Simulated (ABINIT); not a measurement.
## Hubbard response calculation, with input and output: CaMn2As2 (part 1 of 3)

CaMn2As2 (P-3m1, 5 atoms in the cell), computed with Kohn-Sham DFT of a periodic cell, LDA, DFT+U, JTH PAW LDA v2.0, spin-polarised (ABINIT 10.8.3).

The structure derives from a Materials Project entry.

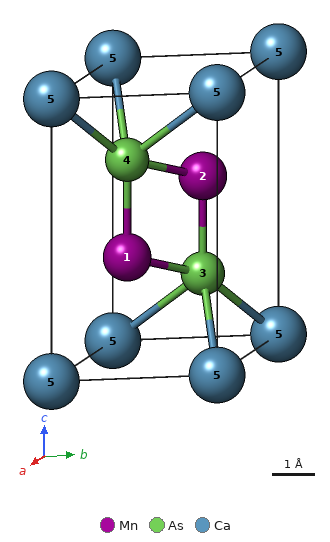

*The input geometry (ball-and-stick view of the cell of the calculation, seen slightly off an axis; atoms are numbered from 1 in the order of the input). An atom can appear more than once, as a periodic image.*

### Input file
```
# Datasets
ndtset 2

# Pseudopotentials
pp_dirpath "./"
pseudos "Mn.LDA_PW-JTH.xml, As.LDA_PW-JTH.xml, Ca.LDA_PW-JTH.xml"

# Structure
acell 3*1.0
rprim
     7.5595426830     0.0000000000     0.0000000000
    -3.7797713416     6.5467560045     0.0000000000
     0.0000000000     0.0000000000    13.2196452452
ntypat 3
znucl 25 33 20
natom 5
typat 1 1 2 2 3
xred
            2/3            1/3   0.3841310000
            1/3            2/3   0.6158690000
            1/3            2/3   0.2709010000
            2/3            1/3   0.7290990000
            0.0            0.0            0.0

# Plane-wave basis
ecut 22.0
pawecutdg 44.0

# k points
kptopt 2
ngkpt 4 4 2
nshiftk 1
shiftk 0.0 0.0 0.0

# Exchange and correlation
ixc 7

# Bands and occupations
nband 44
occopt 4
tsmear 0.1 eV

# Spin
nsppol 2
spinat
     0.0000000000     0.0000000000     4.0000000000
     0.0000000000     0.0000000000    -4.0000000000
     0.0000000000     0.0000000000     0.0000000000
     0.0000000000     0.0000000000     0.0000000000
     0.0000000000     0.0000000000     0.0000000000
nsym 1

# DFT+U
usepawu 1
lpawu 2 -1 -1
upawu 0.0 0.0 0.0 eV
jpawu 0.0 0.0 0.0 eV
dmatpuopt 3

# SCF cycle
nstep 120
tolvrs 1.0e-9

# Output
prteig 0
prtebands 0
prtden 0
prtwf 0

# Linear response
irdwfk 1
macro_uj 1
pawujat 1
pawujv1 -0.1 eV
pawujv2 0.1 eV
```

### File gs.abi
```
# Pseudopotentials
pp_dirpath "./"
pseudos "Mn.LDA_PW-JTH.xml, As.LDA_PW-JTH.xml, Ca.LDA_PW-JTH.xml"

# Structure
acell 3*1.0
rprim
     7.5595426830     0.0000000000     0.0000000000
    -3.7797713416     6.5467560045     0.0000000000
     0.0000000000     0.0000000000    13.2196452452
ntypat 3
znucl 25 33 20
natom 5
typat 1 1 2 2 3
xred
            2/3            1/3   0.3841310000
            1/3            2/3   0.6158690000
            1/3            2/3   0.2709010000
            2/3            1/3   0.7290990000
            0.0            0.0            0.0

# Plane-wave basis
ecut 22.0
pawecutdg 44.0

# k points
kptopt 2
ngkpt 4 4 2
nshiftk 1
shiftk 0.0 0.0 0.0

# Exchange and correlation
ixc 7

# Bands and occupations
nband 44
occopt 4
tsmear 0.1 eV

# Spin
nsppol 2
spinat
     0.0000000000     0.0000000000     4.0000000000
     0.0000000000     0.0000000000    -4.0000000000
     0.0000000000     0.0000000000     0.0000000000
     0.0000000000     0.0000000000     0.0000000000
     0.0000000000     0.0000000000     0.0000000000
nsym 1

# DFT+U
usepawu 1
lpawu 2 -1 -1
upawu 0.0 0.0 0.0 eV
jpawu 0.0 0.0 0.0 eV
dmatpuopt 3

# SCF cycle
nstep 120
tolvrs 1.0e-9

# Output
prteig 0
prtebands 0
prtden 0
```

Launch command:
```bash
abinit gs.abi > log 2>&1
ln -s gso_WFK runi_DS1_WFK
ln -s gso_WFK runi_DS2_WFK
abinit run.abi > log 2>&1
lruj runo_DS1_LRUJ.nc runo_DS2_LRUJ.nc > lruj.log 2>&1
```

### Log
```
.Version 10.8.3 of ABINIT
 DATASET    1 : space group P1 (#  1); Bravais aP (primitive triclinic)
================================================================================
 Values of the parameters that define the memory need for DATASET  1.
     intxc =       0    ionmov =       0      iscf =      17    lmnmax =      18
     lnmax =       6     mgfft =      60  mpssoang =       3    mqgrid =    3948
     natom =       5  nloc_mem =       2    nspden =       2   nspinor =       1
    nsppol =       2      nsym =       1    n1xccc =       1    ntypat =       3
    occopt =       4   xclevel =       1
       mpw =        3240          nfft =       61440          nkpt =          20
 PAW method is used; the additional fine FFT grid is defined by:
   mgfftf=        80    nfftf =    184320
================================================================================
================================================================================

 DATASET    2 : space group P1 (#  1); Bravais aP (primitive triclinic)
================================================================================
 Values of the parameters that define the memory need for DATASET  2.
     intxc =       0    ionmov =       0      iscf =      17    lmnmax =      18
     lnmax =       6     mgfft =      60  mpssoang =       3    mqgrid =    3948
     natom =       5  nloc_mem =       2    nspden =       2   nspinor =       1
    nsppol =       2      nsym =       1    n1xccc =       1    ntypat =       3
    occopt =       4   xclevel =       1
       mpw =        3240          nfft =       61440          nkpt =          20
 PAW method is used; the additional fine FFT grid is defined by:
   mgfftf=        80    nfftf =    184320
================================================================================
================================================================================

--------------------------------------------------------------------------------
------------- Echo of variables that govern the present computation ------------
--------------------------------------------------------------------------------
 -outvars: echo values of preprocessed input variables --------
            acell      1.0000000000E+00  1.0000000000E+00  1.0000000000E+00 Bohr
              amu      5.49380500E+01  7.49215900E+01  4.00780000E+01
         atvshift1      -0.00367   -0.00367   -0.00367   -0.00367   -0.00367
                        -0.00367   -0.00367   -0.00367   -0.00367   -0.00367
                         0.00000    0.00000    0.00000    0.00000    0.00000
                         0.00000    0.00000    0.00000    0.00000    0.00000
                         0.00000    0.00000    0.00000    0.00000    0.00000
                         0.00000    0.00000    0.00000    0.00000    0.00000
                         0.00000    0.00000    0.00000    0.00000    0.00000
                         0.00000    0.00000    0.00000    0.00000    0.00000
                         0.00000    0.00000    0.00000    0.00000    0.00000
                         0.00000    0.00000    0.00000    0.00000    0.00000
         atvshift2       0.00367    0.00367    0.00367    0.00367    0.00367
                         0.00367    0.00367    0.00367    0.00367    0.00367
                         0.00000    0.00000    0.00000    0.00000    0.00000
                         0.00000    0.00000    0.00000    0.00000    0.00000
                         0.00000    0.00000    0.00000    0.00000    0.00000
                         0.00000    0.00000    0.00000    0.00000    0.00000
                         0.00000    0.00000    0.00000    0.00000    0.00000
                         0.00000    0.00000    0.00000    0.00000    0.00000
                         0.00000    0.00000    0.00000    0.00000    0.00000
                         0.00000    0.00000    0.00000    0.00000    0.00000
           diemix      4.50000000E-01
        dmatpuopt           3
             ecut      2.20000000E+01 Hartree
           irdwfk           1
              ixc           7
           jdtset        1    2
           kptopt           2
         kptrlatt        4    0    0      0    4    0      0    0    2
          kptrlen      2.64392905E+01
            lpawu           2      -1      -1
         macro_uj        1
            natom           5
            nband          44
        natvshift        5
           ndtset           2
            ngfft          32      32      60
          ngfftdg          48      48      80
             nkpt          20
           nspden           2
           nsppol           2
            nstep         120
             nsym           1
           ntypat           3
           occopt           4
        pawecutdg      4.40000000E+01 Hartree
           pawujv1    -3.6749322176E-03 Hartree
           pawujv2     3.6749322176E-03 Hartree
           prtden           0
        prtebands           0
           prteig           0
            prtwf           0
            rprim      7.5595426830E+00  0.0000000000E+00  0.0000000000E+00
                      -3.7797713416E+00  6.5467560045E+00  0.0000000000E+00
                       0.0000000000E+00  0.0000000000E+00  1.3219645245E+01
          spgroup           1
           spinat      0.0000000000E+00  0.0000000000E+00  4.0000000000E+00
                       0.0000000000E+00  0.0000000000E+00 -4.0000000000E+00
                       0.0000000000E+00  0.0000000000E+00  0.0000000000E+00
                       0.0000000000E+00  0.0000000000E+00  0.0000000000E+00
                       0.0000000000E+00  0.0000000000E+00  0.0000000000E+00
           tolvrs      1.00000000E-09
           tsmear      3.67493222E-03 Hartree
            typat      1  1  2  2  3
          usepawu           1
           useylm           1
           xangst      2.0001688550E+00  1.1547980269E+00  2.6872018533E+00
                      -3.5278178912E-11  2.3095960537E+00  4.3083331420E+00
                      -3.5278178912E-11  2.3095960537E+00  1.8950974257E+00
                       2.0001688550E+00  1.1547980269E+00  5.1004375695E+00
                       0.0000000000E+00  0.0000000000E+00  0.0000000000E+00
            xcart      3.7797713415E+00  2.1822520015E+00  5.0780755477E+00
                      -6.6666096364E-11  4.3645040030E+00  8.1415696975E+00
                      -6.6666096364E-11  4.3645040030E+00  3.5812151166E+00
                       3.7797713415E+00  2.1822520015E+00  9.6384301286E+00
                       0.0000000000E+00  0.0000000000E+00  0.0000000000E+00
             xred      6.6666666667E-01  3.3333333333E-01  3.8413100000E-01
                       3.3333333333E-01  6.6666666667E-01  6.1586900000E-01
                       3.3333333333E-01  6.6666666667E-01  2.7090100000E-01
                       6.6666666667E-01  3.3333333333E-01  7.2909900000E-01
                       0.0000000000E+00  0.0000000000E+00  0.0000000000E+00
            znucl       25.00000   33.00000   20.00000

================================================================================

 chkinp: Checking input parameters for consistency, jdtset=   1.

 chkinp: Checking input parameters for consistency, jdtset=   2.

================================================================================
== DATASET  1 ==================================================================

--- !DatasetInfo
iteration_state: {dtset: 1, }
dimensions: {natom: 5, nkpt: 20, mband: 44, nsppol: 2, nspinor: 1, nspden: 2, mpw: 3240, }
cutoff_energies: {ecut:  22.0, pawecutdg:  44.0, }
electrons: {nelect:   7.00000000E+01, charge:   0.00000000E+00, occopt:   4.00000000E+00, tsmear:   3.67493222E-03, }
meta: {optdriver: 0, ionmov: 0, optcell: 0, iscf: 17, paral_kgb: 0, }
...

 Exchange-correlation functional for the present dataset will be:
  LDA: Perdew-Wang 92 LSD fit to Ceperley-Alder data - ixc=7
  J.P.Perdew and Y.Wang, PRB 45, 13244 (1992)

 Real(R)+Recip(G) space primitive vectors, cartesian coordinates (Bohr,Bohr^-1):
 R(1)=  7.5595427  0.0000000  0.0000000  G(1)=  0.1322831  0.0763737  0.0000000
 R(2)= -3.7797713  6.5467560  0.0000000  G(2)=  0.0000000  0.1527474  0.0000000
 R(3)=  0.0000000  0.0000000 13.2196452  G(3)=  0.0000000  0.0000000  0.0756450
 Unit cell volume ucvol=  6.5424661E+02 bohr^3
 Angles (23,13,12)=  9.00000000E+01  9.00000000E+01  1.20000000E+02 degrees

 Coarse grid specifications (used for wave-functions):

 getcut: wavevector=  0.0000  0.0000  0.0000  ngfft=  32  32  60
         ecut(hartree)=     22.000   => boxcut(ratio)=   2.00483

 Fine grid specifications (used for densities):

 getcut: wavevector=  0.0000  0.0000  0.0000  ngfft=  48  48  80
         ecut(hartree)=     44.000   => boxcut(ratio)=   2.02665

--- Pseudopotential description ------------------------------------------------
- pspini: atom type   1  psp file is ./Mn.LDA_PW-JTH.xml
 Pseudopotential format is: paw10
 basis_size (lnmax)=  6 (lmn_size= 18), orbitals=   0   0   1   1   2   2
 Spheres core radius: rc_sph= 2.11191681
 Shapefunction is SIN type: shapef(r)=[sin(pi*r/rshp)/(pi*r/rshp)]**2
 Radius for shape functions =  1.80270168
 Compensation charge density is not taken into account in XC energy/potential

- pspini: atom type   2  psp file is ./As.LDA_PW-JTH.xml
 Pseudopotential format is: paw10
 basis_size (lnmax)=  6 (lmn_size= 18), orbitals=   0   0   1   1   2   2
 Spheres core radius: rc_sph= 2.10391912
 Shapefunction is BESSEL type: shapef(r,l)=aa(1,l)*jl(q(1,l)*r)+aa(2,l)*jl(q(2,l)*r)
 Radius for shape functions =  1.70360438
 Compensation charge density is not taken into account in XC energy/potential

- pspini: atom type   3  psp file is ./Ca.LDA_PW-JTH.xml
 Pseudopotential format is: paw10
 basis_size (lnmax)=  6 (lmn_size= 18), orbitals=   0   0   1   1   2   2
 Spheres core radius: rc_sph= 1.91415326
 Shapefunction is SIN type: shapef(r)=[sin(pi*r/rshp)/(pi*r/rshp)]**2
 Radius for shape functions =  1.70813664
 Compensation charge density is not taken into account in XC energy/potential

   8.34296320E+03                                ecore*ucvol(ha*bohr**3)
--------------------------------------------------------------------------------

-inwffil : will read wavefunctions from disk file runi_DS1_WFK

 ******************************************
 DFT+U Method used: FLL
 ******************************************

================================================================================

--- !BeginCycle
iteration_state: {dtset: 1, }
solver: {iscf: 17, nstep: 120, nline: 4, wfoptalg: 10, }
tolerances: {tolvrs: 1.00E-09, }
...

     iter   Etot(hartree)      deltaE(h)  residm     nres2   difmagsph maxmagsph
 ETOT  1  -475.32325861002    -4.753E+02 2.767E-04 1.648E-01 3.041E+00 3.041E+00
 ETOT  2  -475.32519251531    -1.934E-03 3.931E-04 3.217E+00 1.064E-01 3.066E+00
 ETOT  3  -475.32303980081     2.153E-03 5.089E-04 1.601E-02 9.576E-02 3.030E+00
 ETOT  4  -475.32313272580    -9.292E-05 1.792E-04 2.862E-03 3.135E-03 3.027E+00
 ETOT  5  -475.32313242616     2.996E-07 3.398E-04 1.995E-03 5.286E-03 3.023E+00
 ETOT  6  -475.32313167263     7.535E-07 1.537E-04 5.895E-05 2.143E-03 3.025E+00
 ETOT  7  -475.32313174888    -7.625E-08 2.127E-04 1.209E-05 4.875E-04 3.024E+00
 ETOT  8  -475.32313178763    -3.875E-08 1.210E-04 5.973E-06 4.094E-05 3.024E+00
 ETOT  9  -475.32313180101    -1.338E-08 1.300E-04 4.762E-06 3.433E-05 3.024E+00
 ETOT 10  -475.32313181099    -9.983E-09 9.226E-05 1.910E-06 2.089E-04 3.024E+00
 ETOT 11  -475.32313181794    -6.950E-09 9.635E-05 7.222E-07 1.261E-04 3.024E+00
 ETOT 12  -475.32313182435    -6.407E-09 6.868E-05 3.004E-07 7.449E-05 3.024E+00
 ETOT 13  -475.32313182723    -2.888E-09 8.141E-05 1.531E-07 4.293E-05 3.024E+00
 ETOT 14  -475.32313182929    -2.060E-09 5.398E-05 4.957E-08 2.661E-05 3.024E+00
 ETOT 15  -475.32313182998    -6.916E-10 6.740E-05 1.655E-08 9.228E-06 3.024E+00
 ETOT 16  -475.32313183024    -2.564E-10 4.443E-05 4.201E-09 3.510E-06 3.024E+00
 ETOT 17  -475.32313183030    -5.849E-11 5.486E-05 1.262E-09 2.544E-06 3.024E+00
 ETOT 18  -475.32313183031    -1.552E-11 3.599E-05 1.536E-10 1.349E-06 3.024E+00

 At SCF step   18       nres2   =  1.54E-10 < tolvrs=  1.00E-09 =>converged.

 Cartesian components of stress tensor (hartree/bohr^3)
  sigma(1 1)=  9.77694393E-05  sigma(3 2)=  8.31166899E-11
  sigma(2 2)=  9.77691255E-05  sigma(3 1)= -1.85903331E-11
  sigma(3 3)=  2.42655397E-04  sigma(2 1)= -9.18067892E-11
```
